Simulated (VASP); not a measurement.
# Zone-centre vibrations of BAs

BAs (space group F4̄3m, No. 216); a = 4.817 Å. Zone-centre modes computed with PBE in VASP, at the computed lattice constants. Each line is drawn with a width of 12 cm⁻¹, chosen for the plot; the lines are those of transverse modes, and the longitudinal ones of polar modes lie higher.

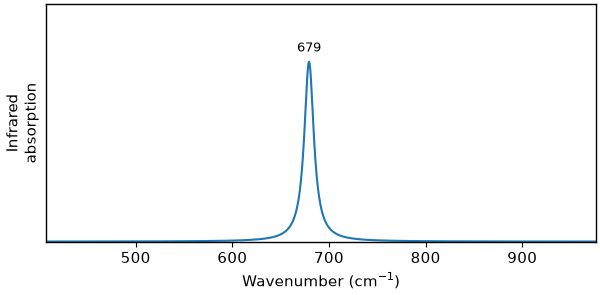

With two atoms in the primitive cell there are 3 optical modes. The two transverse ones lie at 679.4 cm⁻¹; the longitudinal one is lifted by its electric field.

Run time: 1.7 min on 4 MPI ranks of Intel Xeon Platinum 8259CL at 2.50GHz (Skylake/Cascade Lake), shared host (VASP, DFPT phonons and dielectric response, PBE, BAs, 2 atoms, k-mesh 12×12×12, cutoff 450 eV).
